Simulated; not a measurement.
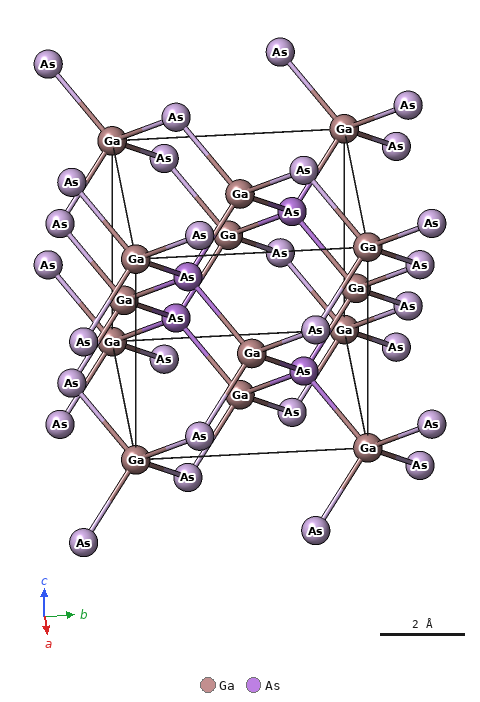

**Figure 1.** The structure as given in the input (ball-and-stick view of the cell 4 times as large as that of the calculation, set on its symmetry axes, seen at an oblique angle; neighbours outside the cell are drawn fainter). Near neighbours in the crystal (not all of them lie inside the picture): Ga has 4 As at 2.43 Å; As has 4 Ga at 2.43 Å.

**GaAs: geometry relaxation**

The run: geometry relaxation of GaAs (F-43m, 2 atoms in the cell). Method and program: DFT LDA, scalar-relativistic, plane waves, PAW, no spin polarisation.

The structure derives from a Materials Project entry.

Output
```
Engine: dft, x86_64-unknown-linux-gnu
Pseudopotentials: kind: paw
Pseudopotential: Ga, paw, valence charge 13, recommended cutoff 420 eV (normal), Ga.paw
Pseudopotential: As, paw, valence charge 15, recommended cutoff 420 eV (normal), As.paw
Functional definition: SPW92
  exchange = slater_x
  correlation = pw_c
Crystal: 2 atoms, lattice volume = 43.984 Å³
Basis set: ecut = 420 eV, 869 PW (Γ)
Bands: 18, of which v1, the nominal top of the filled ones, is band 14 counted from 1 (13 counted from 0)
Symmetry: 24 space group operations
Space group: F-43m (ITA 216), of the structure as read, at distance tolerance 3.5e-5 Å
k-points: 72 of 1728 (time reversal used)
Non-local potential: Ga, projectors of the file, l = 0: 2, l = 1: 2, l = 2: 3, l = 3: 1
Non-local potential: As, projectors of the file, l = 0: 2, l = 1: 2, l = 2: 3, l = 3: 1
PAW form: soft (Blöchl's): semilocal exchange-correlation on the pseudo side does not see the compensation charge
PAW frozen core: Ga, regenerated for the run's functional, and the local potential with it (the file was generated under x = pbe(κ = 0.804, μ = 0.2195149727645171), c = pbe(β = 0.06672455060314922))
PAW frozen core: As, regenerated for the run's functional, and the local potential with it (the file was generated under x = pbe(κ = 0.804, μ = 0.2195149727645171), c = pbe(β = 0.06672455060314922))
PAW one-centre angular grid: Ga, 590 points (default); XC on 64 Gauss nodes
PAW one-centre angular grid: As, 590 points (default); XC on 64 Gauss nodes
Initial density: superposition of atomic densities (neutral atoms: chi_scale 0, normalization atom), corrected by the library's trained network
Initial wavefunctions: pseudopotential atomic-orbital guess
Functional: x = slater, c = lda
SCF iter   1: F=—  HF=-8481.300562 eV  |F-HF|=—  |Δ(HF+E_count)|=         —  Δρ=5.23e-3  dr2=7.73e-3  ethr=1.77e-3  ⟨swp⟩=6.0  Hψ=6131  notcnv=0
preconditioner: auto → none  [insulator: Δε(μ)=0.459 eV  Ē_g=15.596 eV  σ=0.020 eV  W_gap=1.00  n_scr=14 (ndim 8)  ℏωp=23.8 eV  f_vac=0.078  D(μ)=0.00/eV (n_scr^D=0)  ε∞_Penn≈3.3]
SCF iter   2: F=—  HF=-8481.297703 eV  |F-HF|=—  |Δ(HF+E_count)|=   2.86e-3  Δρ=2.55e-3  dr2=1.06e-3  ethr=2.76e-5  ⟨swp⟩=2.5  Hψ=2751  notcnv=0
SCF iter   3: F=—  HF=-8481.297638 eV  |F-HF|=—  |Δ(HF+E_count)|=   6.54e-5  Δρ=6.99e-4  dr2=1.81e-4  ethr=3.78e-6  ⟨swp⟩=2.0  Hψ=2222  notcnv=0
SCF iter   4: F=—  HF=-8481.297564 eV  |F-HF|=—  |Δ(HF+E_count)|=   7.32e-5  Δρ=2.64e-4  dr2=1.35e-5  ethr=6.47e-7  ⟨swp⟩=2.0  Hψ=1956  notcnv=0
SCF iter   5: F=—  HF=-8481.297563 eV  |F-HF|=—  |Δ(HF+E_count)|=   1.13e-6  Δρ=1.51e-5  dr2=1.00e-7  ethr=4.84e-8  ⟨swp⟩=2.1  Hψ=1742  notcnv=0
SCF iter   6: F=-8481.297563 eV  HF=-8481.297563 eV  |F-HF|=4.30e-9  |Δ(HF+E_count)|=  2.00e-11  Δρ=4.54e-6  dr2=4.65e-9  ethr=3.57e-10  ⟨swp⟩=8.4  Hψ=8247  notcnv=0
SCF 1 converged in 6 iterations: F = -8481.297563 eV  dr2 = 4.65e-9
  greatest PAW one-centre occupation: 0.999 electrons in one spin orbital (limit 2), on the As atom at site 1 (counted from 0), in its partial waves of l = 2
relax step   1: F+E_penalty+E_count = -8481.29756326 eV  Δ(F+E_penalty+E_count) = +0.000e0 eV  max|allowed force component| = 1.029e-16 eV/Å  Δτ_max = 0.0000 Å  P = -0.006 GPa  Ω = 43.984 Å³  (6 SCF iters, dr2 threshold 1.00e-7 eV, accepted)
Initial density: handed on by an earlier stage of this run
Initial wavefunctions: pseudopotential atomic-orbital guess (no wavefunctions were taken with the density)
iter 1 solved again at ethr=3.11e-7 eV; its pass at ethr=3.10e-3 eV (dr2=8.70e-5 eV) is discarded
SCF iter   1: F=—  HF=-8481.297564 eV  |F-HF|=—  |Δ(HF+E_count)|=         —  Δρ=4.82e-6  dr2=5.21e-9  ethr=3.11e-7  ⟨swp⟩=2.9  Hψ=9139  notcnv=0
eigensolver tolerance schedule: the retry pair's looser diagonalisation over-reported the residual by 16703.41 of it (diagonalisation noise at an unbounded share of the residual, at the tolerance the schedule requests for it); recorded, not acted on — ethr = c·dr2/N_el stays at c = 1.0e-1
preconditioner: auto → none  [insulator: Δε(μ)=0.486 eV  Ē_g=15.593 eV  σ=0.020 eV  W_gap=1.00  n_scr=14 (ndim 8)  ℏωp=23.8 eV  f_vac=0.068  D(μ)=0.00/eV (n_scr^D=0)  ε∞_Penn≈3.3]
SCF iter   2: F=—  HF=-8481.297563 eV  |F-HF|=—  |Δ(HF+E_count)|=   4.98e-7  Δρ=2.02e-6  dr2=1.13e-9  ethr=1.86e-11  ⟨swp⟩=3.1  Hψ=2714  notcnv=0
SCF iter   3: F=—  HF=-8481.297563 eV  |F-HF|=—  |Δ(HF+E_count)|=  3.64e-10  Δρ=1.01e-6  dr2=2.42e-10  ethr=4.04e-12  ⟨swp⟩=2.9  Hψ=2280  notcnv=0
SCF iter   4: F=—  HF=-8481.297563 eV  |F-HF|=—  |Δ(HF+E_count)|=  1.46e-11  Δρ=3.47e-7  dr2=3.44e-11  ethr=1.00e-12  ⟨swp⟩=1.8  Hψ=1403  notcnv=0
SCF iter   5: F=-8481.297563 eV  HF=-8481.297563 eV  |F-HF|=3.64e-12  |Δ(HF+E_count)|=  1.82e-12  Δρ=8.78e-8  dr2=2.26e-12  ethr=1.00e-12  ⟨swp⟩=5.0  Hψ=5537  notcnv=0
SCF 2 converged in 5 iterations: F = -8481.297563 eV  dr2 = 2.26e-12
relax step   2: F+E_penalty+E_count = -8481.29756326 eV  Δ(F+E_penalty+E_count) = -2.778e-9 eV  max|allowed force component| = 1.226e-16 eV/Å  Δτ_max = 0.0000 Å  P = -0.006 GPa  Ω = 43.984 Å³  stress off target by 5.67e-3 GPa  SCF on the basis re-selected at this cell (its energy is not comparable with the rows above)  (5 SCF iters)
```

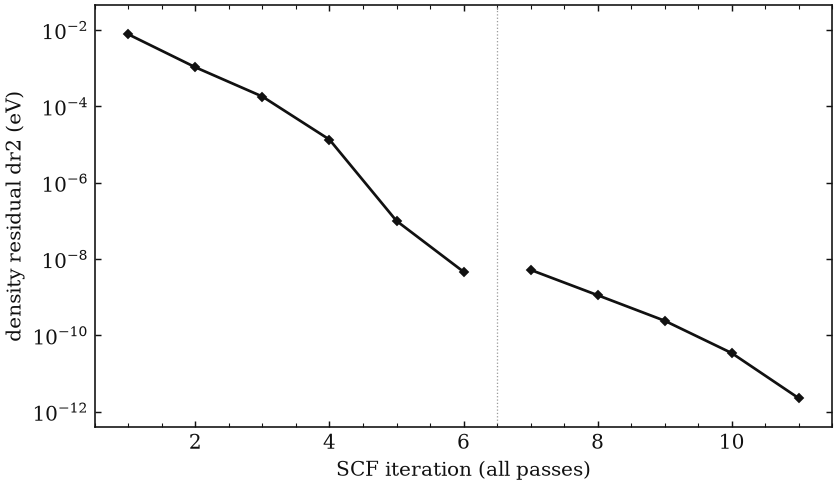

**Figure 2.** Convergence of the self-consistent field: density residual dr2 against the SCF iteration. The dotted lines part the SCF passes of the relaxation: geometry steps, rejected trials and re-solves on a re-selected basis. The passes take 6 and 5 iterations.

```
basis re-selected at this cell: Δ(F+E_penalty+E_count) = -2.778e-9 eV, ΔP = +0.000 GPa vs the last step (what re-selecting the basis moved, of the pressure what is left beyond the Pulay correction that the steps carried, after the strain that the cell walked since its last selection, with what the two solves' SCF thresholds leave and, on support functions, any second-order correction that the steps lacked; it is no measure of the basis error at this ecutwfc). This SCF's stress stands 5.67e-3 GPa from its target on what of the cell is left free (relax.cell.stress_tol is 5.00e-2 GPa) and its largest allowed force component is 1.23e-16 eV/Å (relax.f_tol is 5.00e-3 eV/Å): within both
SCF converged after 5 iterations
Free energy (F): -8481.297563 eV
Harris-Foulkes:  -8481.297563 eV  (|F-HF|=3.64e-12)
Internal energy: -8481.297563 eV  (E = F + TS)
E sigma→0 (E₀):  -8481.297563 eV
Fermi energy:    8.481511 eV
--- Per-component energies (eV) ---
  E_band       = -315.035856
  E_kinetic    = 220.937655
  E_local      = -3887.743030  (includes V_loc(G=0)·N_el)
  E_nonlocal   = -238.592256
  E_hartree    = 1958.217675
  E_xc         = -148.328579
  E_vxc        = -138.914590  (∫ρ·V_xc dr)
  E_paw        = -3666.630239  (= ΣΔE_a)
  E_vpaw       = -187.158984  (= ΣTr[D̂ρ^β])
  E_aug_tail   = -0.000107  (compensation charges beyond the density's cutoff)
  E_ewald      = -2722.962392
  E_core_change = 3.803710  (= ΣΔE_core)
  E_smearing   = -0.000000  (= −TS)
  E_closure    = 0.000000  (closes the sum)
  Σ components = -8481.297563   (vs F -8481.297563, Δ=0.00e0)
--- Forces (eV/Å), atoms counted from 1 ---
  atom   1  Ga    -0.00000000     0.00000000    -0.00000000
  atom   2  As     0.00000000    -0.00000000     0.00000000
  max |Σ_I F_I| component: 1.99e-16 eV/Å
--- Stress (GPa, compression-positive) ---
       -0.005674      -0.000000      -0.000000
       -0.000000      -0.005674       0.000000
        0.000000       0.000000      -0.005674
  P = ⅓ Tr σ = -0.0057 GPa (-0.057 kbar)
--- Band table (eV; the first three rows and the last of 72) ---
  k-point 0: bands = ["-27.0886", "-27.0886", "-27.0886", "-27.0775", "-27.0775", "-6.7099", "-6.7099", "-6.7099", "-6.6250", "-6.6250", "-4.7399", "8.2379", "8.2379", "8.2379", "8.7242", "11.9334", "11.9334", "11.9334"]
  k-point 1: bands = ["-27.0886", "-27.0885", "-27.0885", "-27.0775", "-27.0775", "-6.7170", "-6.7081", "-6.7081", "-6.6252", "-6.6252", "-4.6549", "6.9846", "8.1187", "8.1187", "9.5834", "12.0872", "12.1085", "12.1085"]
  k-point 2: bands = ["-27.0885", "-27.0883", "-27.0883", "-27.0775", "-27.0775", "-6.7353", "-6.7034", "-6.7034", "-6.6253", "-6.6253", "-4.4074", "5.4494", "7.8399", "7.8399", "9.8334", "12.4977", "12.4977", "12.8979"]
  k-point 71: bands = ["-27.0883", "-27.0879", "-27.0866", "-27.0777", "-27.0768", "-6.8182", "-6.6758", "-6.6621", "-6.6368", "-6.6214", "-2.0660", "1.4370", "4.5555", "4.7462", "12.8914", "12.8993", "13.6262", "14.2068"]
--- Relaxed structure (1 steps of the walk, 1 accepted, 1 SCFs on fresh bases) ---
  F+E_penalty+E_count = -8481.29756326 eV   max|allowed force component| = 1.226e-16 eV/Å   (the final SCF, on the basis selected at the relaxed cell)
  cell:  # Å, volume = 43.9836 Å³
    - [0.0, 2.8016907855, 2.8016907855]
    - [2.8016907855, 0.0, 2.8016907855]
    - [2.8016907855, 2.8016907855, 0.0]
  atoms:
    - { symbol: Ga, position: [0.0, 0.0, 0.0] }
    - { symbol: As, position: [0.75, 0.75, 0.75] }
```

Trajectory as extended XYZ (Å, eV, eV/Å), 2 frames, from step=1 to step=2
```
2
Lattice="0.0000 2.8017 2.8017 2.8017 0.0000 2.8017 2.8017 2.8017 0.0000" Properties=species:S:1:pos:R:3:forces:R:3 step=1 energy=-8481.29756 pressure_GPa=-0.01
Ga    0.0000    0.0000    0.0000    0.0000   0.0000   0.0000
As    4.2025    4.2025    4.2025    0.0000   0.0000   0.0000
2
Lattice="0.0000 2.8017 2.8017 2.8017 0.0000 2.8017 2.8017 2.8017 0.0000" Properties=species:S:1:pos:R:3:forces:R:3 step=2 energy=-8481.29756 pressure_GPa=-0.01
Ga    0.0000    0.0000    0.0000    0.0000   0.0000   0.0000
As    4.2025    4.2025    4.2025    0.0000   0.0000   0.0000
```

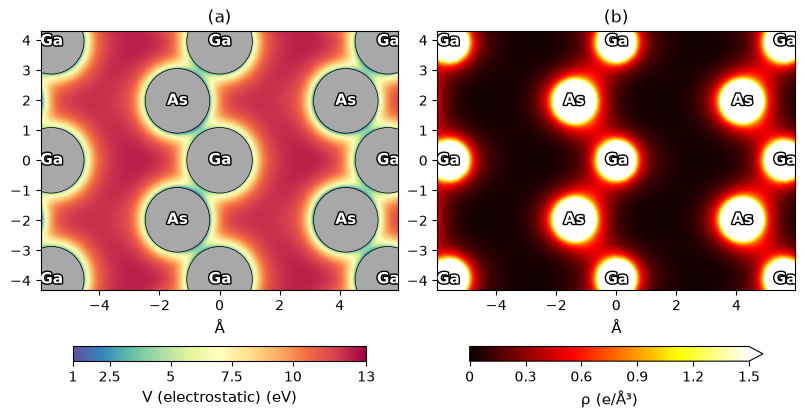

**Figure 3.** (a) electrostatic potential energy of an electron; (b) valence charge density (pseudo) on the (011) plane of the conventional cell. Grey discs, where drawn, cover atomic cores. Ga–As (2.43 Å): ρ is about 0.51 e/Å³ halfway. Away from the nuclei the density in this plane falls to 0.02 e/Å³ at its lowest. Outside the cores the potential energy rises away from the atoms and is highest about 2.4 Å from the nearest atoms; outside the discs it spans about 11 eV, and its zero is arbitrary. In a PAW calculation such maps are meaningful between the atoms, not at the nuclei.

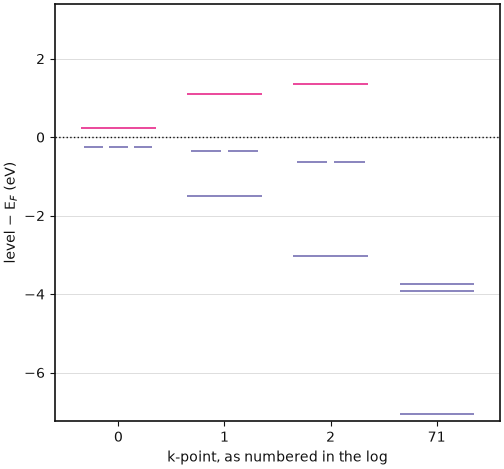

**Figure 4.** Kohn–Sham levels near the Fermi level (dotted) at the few k-points that the log prints; levels within 0.02 eV of each other stand side by side. Among these points the highest filled and lowest empty levels are 0.49 eV apart, which is the gap on the mesh.

This output came from the following input.

Input
```yaml
crystal:
  lattice:
    - [0.0, 2.8016907855, 2.8016907855]
    - [2.8016907855, 0.0, 2.8016907855]
    - [2.8016907855, 2.8016907855, 0.0]
  atoms:
    - { symbol: Ga, position: [0.0, 0.0, 0.0] }
    - { symbol: As, position: [0.75, 0.75, 0.75] }
basis:
  ecutwfc: 420
kpoints:
  mp_grid: { grid: [12, 12, 12] }
hamiltonian:
  xc: lda
scf:
  occupations: { method: gaussian, width: 0.02 }
output:
  forces: true
  stress: true
  eigenvalues: true
  write_density: true
  write_potential: true
  elf: true
  volumetric_format: npy
relax:
  adjacent_minimum: "off"
  f_tol: 0.005
  max_steps: 80
  cell: { stress_tol: 0.05 }
```

Command:
```bash
dft run input.yaml --threads 8 --pin off --max-ram 20480MiB --backend cpu --events-out ev --progress --plain --runs-dir out
```

Results in brief

| quantity | value |
| --- | --- |
| outcome | converged |
| space group (tolerance 0.01 Å) | F-43m (216) |
| electrons treated | 28 |
| free energy | −8481.2976 eV |
| Fermi energy | 8.482 eV |
| gap on the k-point mesh | 0.49 eV |
| pressure | −0.01 GPa |
| final volume | 43.98 Å³ |
| largest force (length of the vector) at the end | under 0.001 eV/Å |
| final cell | a = 3.962 Å, b = 3.962 Å, c = 3.962 Å, α = 60.00°, β = 60.00°, γ = 60.00° |
| hardware | 8 threads of Intel Xeon (Sapphire Rapids), 32 GiB of memory available, shared host |
| wall time | 1.5 s (CPU time 8.6 s) |
| peak memory | 0.49 GiB |
